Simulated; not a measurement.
# Run report: Si, geometry relaxation

- system: Si (2 atoms in the cell)
- method: DFT PBEsol, scalar-relativistic, plane waves, PAW, no spin polarisation

The structure derives from a Materials Project entry. Figures and captions count atoms from 1; the log counts them from 0 in places.

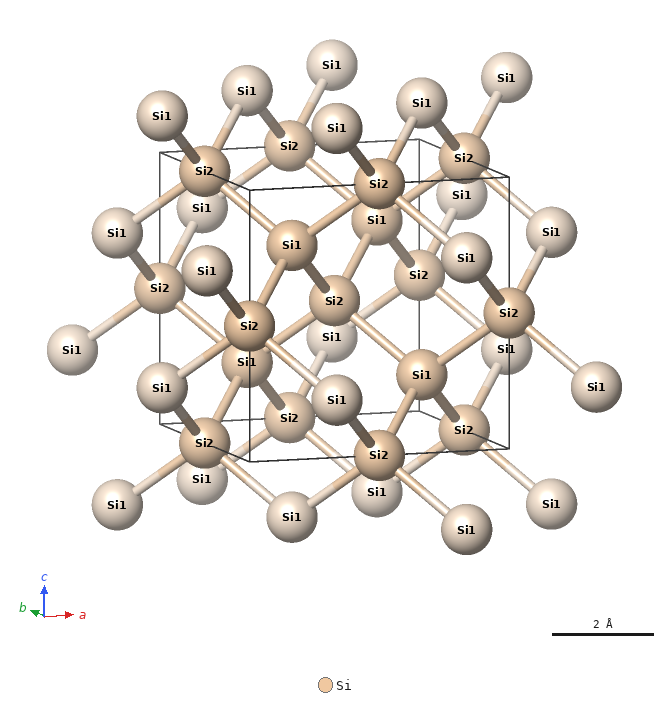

Fig. 1: The starting structure (ball-and-stick view of the cell 4 times as large as that of the calculation, set on its symmetry axes, seen slightly off an axis; neighbours outside the cell are drawn fainter; atoms are numbered from 1 in the order of the input).

The input
```yaml
crystal:
  lattice:
    - [0.0, 2.72185119, 2.72185119]
    - [2.72185119, 0.0, 2.72185119]
    - [2.72185119, 2.72185119, 0.0]
  atoms:
    - { symbol: Si, position: [0.75, 0.75, 0.75] }
    - { symbol: Si, position: [0.5, 0.5, 0.5] }
basis:
  ecutwfc: 420
kpoints:
  mp_grid: { grid: [8, 8, 8] }
hamiltonian:
  xc: pbesol
scf:
  occupations: { method: gaussian, width: 0.02 }
output:
  forces: true
  stress: true
  eigenvalues: true
  write_density: true
  write_potential: true
  elf: true
  volumetric_format: npy
relax:
  adjacent_minimum: "off"
  f_tol: 0.005
  max_steps: 80
  cell: { stress_tol: 0.05 }
```

Hardware: 4 threads of Arm Neoverse V1, 24 GiB of memory available, shared host.

Command:
```bash
dft run input.yaml --threads 4 --pin off --max-ram 8192MiB --backend cpu --events-out ev --progress --plain --runs-dir out
```

Output
```
Engine: dft, aarch64-unknown-linux-gnu
Pseudopotentials: kind: paw
Pseudopotential: Si, paw, valence charge 4, recommended cutoff 420 eV (normal), Si.paw
Functional definition: PBEsol
  exchange = pbesol_x
  correlation = pbesol_c
Crystal: 2 atoms, lattice volume = 40.330 Å³
Basis set: ecut = 420 eV, 749 PW (Γ), exchange–correlation on 54×54×54 points (8 copies of the dense FFT grid, shifted against one another)
Bands: 8, of which v1, the nominal top of the filled ones, is band 4 counted from 1 (3 counted from 0)
Symmetry: 48 space group operations
Space group: Fd-3m (ITA 227), of the structure as read, at distance tolerance 3.4e-5 Å
k-points: 29 of 512
Non-local potential: Si, projectors of the file, l = 0: 2, l = 1: 2, l = 2: 2
PAW form: soft (Blöchl's): semilocal exchange-correlation on the pseudo side does not see the compensation charge
PAW frozen core: Si, regenerated for the run's functional, and the local potential with it (the file was generated under x = pbe(κ = 0.804, μ = 0.2195149727645171), c = pbe(β = 0.06672455060314922))
PAW one-centre angular grid: Si, 110 points (default); XC on 64 Gauss nodes
Initial density: superposition of atomic densities (neutral atoms: chi_scale 0, normalization atom), corrected by the library's trained network
Initial wavefunctions: pseudopotential atomic-orbital guess
Functional: x = pbesol(κ = 0.804, μ = 0.12345679012345678), c = pbesol(β = 0.046)
SCF iter   1: F=—  HF=-1242.980950 eV  |F-HF|=—  |Δ(HF+E_count)|=         —  Δρ=2.87e-3  dr2=3.78e-3  ethr=1.77e-3  ⟨swp⟩=6.1  Hψ=2110  notcnv=0
preconditioner: auto → none  [insulator: Δε(μ)=0.497 eV  Ē_g=9.392 eV  σ=0.020 eV  W_gap=1.00  n_scr=8 (ndim 8)  ℏωp=16.5 eV  f_vac=0.000  D(μ)=0.00/eV (n_scr^D=0)  ε∞_Penn≈4.1]
SCF iter   2: F=—  HF=-1242.980526 eV  |F-HF|=—  |Δ(HF+E_count)|=   4.24e-4  Δρ=1.09e-3  dr2=4.53e-4  ethr=4.72e-5  ⟨swp⟩=2.5  Hψ=594  notcnv=0
SCF iter   3: F=—  HF=-1242.980504 eV  |F-HF|=—  |Δ(HF+E_count)|=   2.14e-5  Δρ=1.78e-4  dr2=7.82e-6  ethr=5.66e-6  ⟨swp⟩=2.0  Hψ=348  notcnv=0
SCF iter   4: F=—  HF=-1242.980501 eV  |F-HF|=—  |Δ(HF+E_count)|=   3.06e-6  Δρ=1.69e-5  dr2=8.77e-8  ethr=9.77e-8  ⟨swp⟩=2.0  Hψ=328  notcnv=0
iter 5 did not close the SCF: its close was put off for the readings that it lacked (scf_convergence_deferred on its scf_iter line)
SCF iter   5: F=-1242.980501 eV  HF=-1242.980501 eV  |F-HF|=5.42e-10  |Δ(HF+E_count)|=   1.46e-8  Δρ=4.71e-6  dr2=4.98e-9  ethr=1.10e-9  ⟨swp⟩=1.9  Hψ=314  notcnv=0
SCF iter   6: F=-1242.980501 eV  HF=-1242.980501 eV  |F-HF|=1.89e-11  |Δ(HF+E_count)|=  9.55e-10  Δρ=4.58e-7  dr2=5.63e-11  ethr=6.23e-11  ⟨swp⟩=4.9  Hψ=1085  notcnv=0
SCF 1 converged in 6 iterations: F = -1242.980501 eV  dr2 = 5.63e-11
  greatest PAW one-centre occupation: 0.636 electrons in one spin orbital (limit 2), on the Si atom at site 1 (counted from 0), in its partial waves of l = 0
relax step   1: F+E_penalty+E_count = -1242.98050141 eV  Δ(F+E_penalty+E_count) = +0.000e0 eV  max|allowed force component| = 9.252e-18 eV/Å  Δτ_max = 0.0000 Å  P = -0.506 GPa  Ω = 40.330 Å³  (6 SCF iters, dr2 threshold 1.00e-7 eV, accepted)
Crystal: 2 atoms, lattice volume = 40.161 Å³
Initial density: handed on by an earlier stage of this run
Initial wavefunctions: those handed on with the density
iter 1 solved again at ethr=4.12e-7 eV; its pass at ethr=3.10e-3 eV (dr2=3.30e-5 eV) is discarded
SCF iter   1: F=—  HF=-1242.980878 eV  |F-HF|=—  |Δ(HF+E_count)|=         —  Δρ=2.45e-4  dr2=3.42e-5  ethr=4.12e-7  ⟨swp⟩=2.0  Hψ=2105  notcnv=0
preconditioner: auto → none  [insulator: Δε(μ)=0.515 eV  Ē_g=9.420 eV  σ=0.020 eV  W_gap=1.00  n_scr=8 (ndim 8)  ℏωp=16.6 eV  f_vac=0.000  D(μ)=0.00/eV (n_scr^D=0)  ε∞_Penn≈4.1]
SCF iter   2: F=—  HF=-1242.980860 eV  |F-HF|=—  |Δ(HF+E_count)|=   1.75e-5  Δρ=9.22e-5  dr2=4.27e-6  ethr=4.12e-7  ⟨swp⟩=1.6  Hψ=287  notcnv=0
SCF iter   3: F=-1242.980859 eV  HF=-1242.980859 eV  |F-HF|=5.15e-9  |Δ(HF+E_count)|=   1.22e-6  Δρ=1.06e-5  dr2=3.24e-8  ethr=2.50e-9  ⟨swp⟩=6.6  Hψ=1409  notcnv=0
SCF 2 converged in 3 iterations: F = -1242.980859 eV  dr2 = 3.24e-8
  greatest PAW one-centre occupation: 0.637 electrons in one spin orbital (limit 2), on the Si atom at site 1 (counted from 0), in its partial waves of l = 0
relax step   2: F+E_penalty+E_count = -1242.98085909 eV  Δ(F+E_penalty+E_count) = -3.577e-4 eV  max|allowed force component| = 7.980e-17 eV/Å  Δτ_max = 0.0000 Å  P = -0.118 GPa  Ω = 40.161 Å³  energy of the carried Pulay correction = +2.954e-5 eV  (3 SCF iters, dr2 threshold 2.00e-7 eV, accepted)
Crystal: 2 atoms, lattice volume = 40.111 Å³
iter 1 solved again at ethr=3.95e-8 eV; its pass at ethr=3.10e-3 eV (dr2=3.16e-6 eV) is discarded
SCF iter   1: F=—  HF=-1242.980894 eV  |F-HF|=—  |Δ(HF+E_count)|=         —  Δρ=7.71e-5  dr2=3.27e-6  ethr=3.95e-8  ⟨swp⟩=2.0  Hψ=2094  notcnv=0
preconditioner: auto → none  [insulator: Δε(μ)=0.511 eV  Ē_g=9.425 eV  σ=0.020 eV  W_gap=1.00  n_scr=8 (ndim 8)  ℏωp=16.6 eV  f_vac=0.000  D(μ)=0.00/eV (n_scr^D=0)  ε∞_Penn≈4.1]
SCF iter   2: F=—  HF=-1242.980887 eV  |F-HF|=—  |Δ(HF+E_count)|=   7.31e-6  Δρ=3.06e-5  dr2=4.48e-7  ethr=3.95e-8  ⟨swp⟩=1.5  Hψ=275  notcnv=0
SCF iter   3: F=-1242.980887 eV  HF=-1242.980887 eV  |F-HF|=1.45e-9  |Δ(HF+E_count)|=   9.41e-8  Δρ=3.87e-6  dr2=4.18e-9  ethr=4.35e-10  ⟨swp⟩=5.9  Hψ=1218  notcnv=0
SCF 3 converged in 3 iterations: F = -1242.980887 eV  dr2 = 4.18e-9
relax step   3: F+E_penalty+E_count = -1242.98088670 eV  Δ(F+E_penalty+E_count) = -2.762e-5 eV  max|allowed force component| = 7.055e-17 eV/Å  Δτ_max = 0.0000 Å  P = +0.001 GPa  Ω = 40.111 Å³  energy of the carried Pulay correction = +3.850e-5 eV  (3 SCF iters, dr2 threshold 3.48e-8 eV, accepted)
Initial wavefunctions: pseudopotential atomic-orbital guess (no wavefunctions were taken with the density)
iter 1 solved again at ethr=8.87e-8 eV; its pass at ethr=3.10e-3 eV (dr2=7.10e-6 eV) is discarded
SCF iter   1: F=—  HF=-1242.980851 eV  |F-HF|=—  |Δ(HF+E_count)|=         —  Δρ=5.97e-6  dr2=5.03e-9  ethr=8.87e-8  ⟨swp⟩=3.0  Hψ=2827  notcnv=0
preconditioner: auto → none  [insulator: Δε(μ)=0.510 eV  Ē_g=9.425 eV  σ=0.020 eV  W_gap=1.00  n_scr=8 (ndim 8)  ℏωp=16.6 eV  f_vac=0.000  D(μ)=0.00/eV (n_scr^D=0)  ε∞_Penn≈4.1]
SCF iter   2: F=—  HF=-1242.980843 eV  |F-HF|=—  |Δ(HF+E_count)|=   7.85e-6  Δρ=2.95e-6  dr2=1.25e-9  ethr=6.29e-11  ⟨swp⟩=2.2  Hψ=343  notcnv=0
SCF iter   3: F=-1242.980843 eV  HF=-1242.980843 eV  |F-HF|=2.50e-12  |Δ(HF+E_count)|=   2.44e-9  Δρ=1.29e-7  dr2=4.95e-12  ethr=1.00e-12  ⟨swp⟩=4.4  Hψ=1081  notcnv=0
SCF 4 converged in 3 iterations: F = -1242.980843 eV  dr2 = 4.95e-12
relax step   4: F+E_penalty+E_count = -1242.98084310 eV  Δ(F+E_penalty+E_count) = +4.361e-5 eV  max|allowed force component| = 7.575e-17 eV/Å  Δτ_max = 0.0000 Å  P = -0.001 GPa  Ω = 40.111 Å³  stress off target by 9.74e-4 GPa  SCF on the basis re-selected at this cell (its energy is not comparable with the rows above)  (3 SCF iters)
```

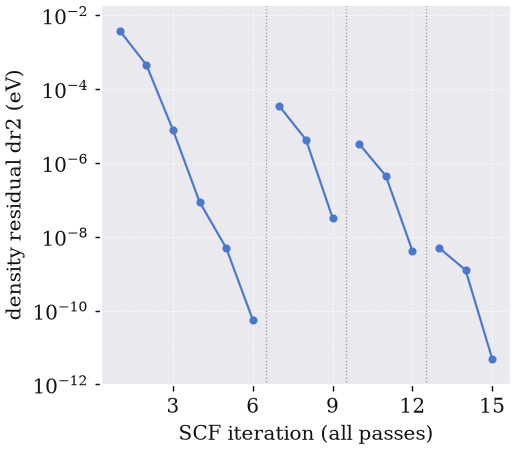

Fig. 2: Convergence of the self-consistent field: density residual dr2 against the SCF iteration. The dotted lines part the SCF passes of the relaxation: geometry steps, rejected trials and re-solves on a re-selected basis. The passes take 6, 3, 3 and 3 iterations.

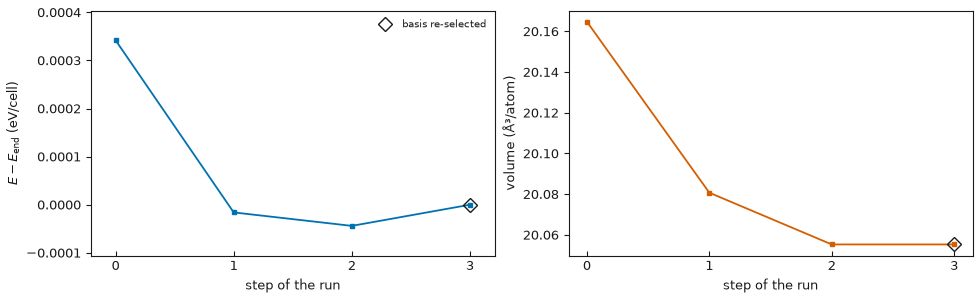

Fig. 3: Progress of the relaxation, step by step (the first geometry is step 0 here and step 1 in the log). Over 2 geometry steps the energy falls by 0.4 meV per cell of the calculation. All forces vanish by symmetry, so only the cell relaxes. Pressure: −0.51 GPa at the start and 0.00 GPa at the end. No atom moves by more than 0.005 Å relative to the cell. Cell: a = b = c 5.444 → 5.434 Å (−0.2 %). Volume −0.5 %. Among the contacts that change: Si1–Si2 2.357 → 2.353 Å. The space group stays Fd-3m (No. 227). A last SCF at the same geometry on a re-selected plane-wave basis shifts the energy by +0.0 meV per cell of the calculation. (Atoms are counted from 1 in the order of the input.)

```
basis re-selected at this cell: Δ(F+E_penalty+E_count) = +4.361e-5 eV, ΔP = -0.002 GPa vs the last step (what re-selecting the basis moved, of the pressure what is left beyond the Pulay correction that the steps carried, after the strain that the cell walked since its last selection, with what the two solves' SCF thresholds leave and, on support functions, any second-order correction that the steps lacked; it is no measure of the basis error at this ecutwfc). This SCF's stress stands 9.74e-4 GPa from its target on what of the cell is left free (relax.cell.stress_tol is 5.00e-2 GPa) and its largest allowed force component is 7.57e-17 eV/Å (relax.f_tol is 5.00e-3 eV/Å): within both
SCF converged after 3 iterations
Free energy (F): -1242.980843 eV
Harris-Foulkes:  -1242.980843 eV  (|F-HF|=2.50e-12)
Internal energy: -1242.980843 eV  (E = F + TS)
E sigma→0 (E₀):  -1242.980843 eV
Fermi energy:    6.420048 eV
--- Per-component energies (eV) ---
  E_band       = 8.680265
  E_kinetic    = 80.539835
  E_local      = -54.725438  (includes V_loc(G=0)·N_el)
  E_nonlocal   = 52.099476
  E_hartree    = 14.663447
  E_xc         = -109.326821
  E_vxc        = -93.621449  (∫ρ·V_xc dr)
  E_paw        = -997.894479  (= ΣΔE_a)
  E_vpaw       = -4.939052  (= ΣTr[D̂ρ^β])
  E_aug_tail   = 0.000012  (compensation charges beyond the density's cutoff)
  E_ewald      = -228.399997
  E_core_change = 0.063121  (= ΣΔE_core)
  E_smearing   = -0.000000  (= −TS)
  E_closure    = 0.000000  (closes the sum)
  Σ components = -1242.980843   (vs F -1242.980843, Δ=0.00e0)
--- Forces (eV/Å), atoms counted from 1 ---
  atom   1  Si     0.00000000     0.00000000     0.00000000
  atom   2  Si    -0.00000000    -0.00000000    -0.00000000
  max |Σ_I F_I| component: 2.78e-17 eV/Å
--- Stress (GPa, compression-positive) ---
       -0.000974       0.000000       0.000000
       -0.000000      -0.000974      -0.000000
        0.000000      -0.000000      -0.000974
  P = ⅓ Tr σ = -0.0010 GPa (-0.010 kbar)
--- Band table (eV; the first three rows and the last of 29) ---
  k-point 0: bands = ["-5.8112", "6.1653", "6.1653", "6.1653", "8.6838", "8.6838", "8.6838", "9.4561"]
  k-point 1: bands = ["-5.6067", "4.5530", "5.8735", "5.8735", "8.6045", "9.1106", "9.1106", "10.8091"]
  k-point 2: bands = ["-5.0095", "2.2171", "5.4014", "5.4014", "8.1181", "9.6238", "9.6238", "12.9904"]
  k-point 28: bands = ["-1.4895", "-1.4895", "2.2683", "2.2683", "10.3403", "10.3403", "11.1030", "11.1030"]
--- Relaxed structure (3 steps of the walk, 3 accepted, 1 SCFs on fresh bases) ---
  F+E_penalty+E_count = -1242.98084310 eV   max|allowed force component| = 7.575e-17 eV/Å   (the final SCF, on the basis selected at the relaxed cell)
  cell:  # Å, volume = 40.1106 Å³
    - [2.675070317270185e-34, 2.716917102413846, 2.716917102413846]
    - [2.716917102413846, 6.3692150411194866e-34, 2.716917102413846]
    - [2.716917102413846, 2.716917102413846, 8.789516756744892e-34]
  atoms:
    - { symbol: Si, position: [0.7499999999999999, 0.7499999999999999, 0.7499999999999999] }
    - { symbol: Si, position: [0.5, 0.5, 0.5] }
```

Trajectory as extended XYZ (Å, eV, eV/Å), 4 frames, from step=1 to step=4
```
2
Lattice="0.0000 2.7219 2.7219 2.7219 0.0000 2.7219 2.7219 2.7219 0.0000" Properties=species:S:1:pos:R:3:forces:R:3 step=1 energy=-1242.98050 pressure_GPa=-0.51
Si    4.0828    4.0828    4.0828    0.0000   0.0000   0.0000
Si    2.7219    2.7219    2.7219    0.0000   0.0000   0.0000
2
Lattice="0.0000 2.7181 2.7181 2.7181 0.0000 2.7181 2.7181 2.7181 0.0000" Properties=species:S:1:pos:R:3:forces:R:3 step=2 energy=-1242.98086 pressure_GPa=-0.12
Si    4.0771    4.0771    4.0771    0.0000   0.0000   0.0000
Si    2.7181    2.7181    2.7181    0.0000   0.0000   0.0000
2
Lattice="0.0000 2.7169 2.7169 2.7169 0.0000 2.7169 2.7169 2.7169 0.0000" Properties=species:S:1:pos:R:3:forces:R:3 step=3 energy=-1242.98089 pressure_GPa=0.00
Si    4.0754    4.0754    4.0754    0.0000   0.0000   0.0000
Si    2.7169    2.7169    2.7169    0.0000   0.0000   0.0000
2
Lattice="0.0000 2.7169 2.7169 2.7169 0.0000 2.7169 2.7169 2.7169 0.0000" Properties=species:S:1:pos:R:3:forces:R:3 step=4 energy=-1242.98084 pressure_GPa=-0.00
Si    4.0754    4.0754    4.0754    0.0000   0.0000   0.0000
Si    2.7169    2.7169    2.7169    0.0000   0.0000   0.0000
```

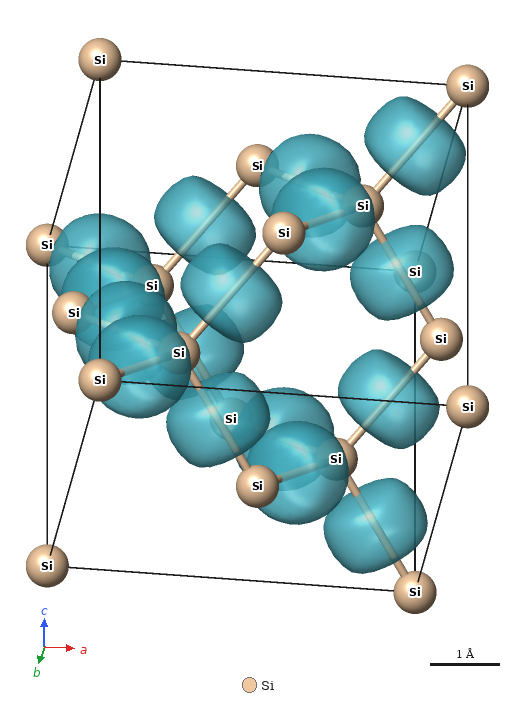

Fig. 4: Isosurface of the ELF at 0.75 (cyan), seen at an oblique angle. Core shells and regions of very low density are left out. Sticks mark near contacts. The outline is the cell set on symmetry axes. The ELF exceeds this value in 16 regions between bonded Si–Si atoms (shared pairs), counted in one cell of 8 atoms. Profiles from the grid: Si–Si (2.35 Å): the ELF peaks at about 0.95 between the atoms, as expected for localised, shared-pair bonding. The fields are those of the smooth PAW valence density.

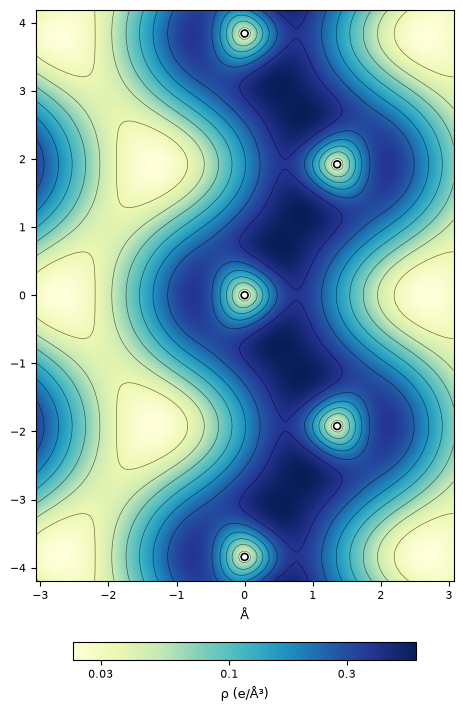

Fig. 5: Valence charge density (pseudo) on the (101) plane of the conventional cell. Circles mark the nuclei in the plane (Si). The section cuts through Si sites. Si–Si (2.35 Å): the density is about 0.56 e/Å³ at the midpoint, a local maximum along the line. Away from the nuclei the density in this plane falls to 0.02 e/Å³ at its lowest.

Results in brief

```csv
quantity,value
outcome,converged
space group (tolerance 0.01 Å),Fd-3m (227)
electrons treated,8
free energy,−1242.9808 eV
Fermi energy,6.420 eV
gap on the k-point mesh,0.51 eV
pressure,0.00 GPa
final volume,40.11 Å³
largest force (length of the vector) at the end,under 0.001 eV/Å
final cell,"a = 3.842 Å, b = 3.842 Å, c = 3.842 Å, α = 60.00°, β = 60.00°, γ = 60.00°"
wall time,1.2 s (CPU time 3.7 s)
peak memory,0.29 GiB
```
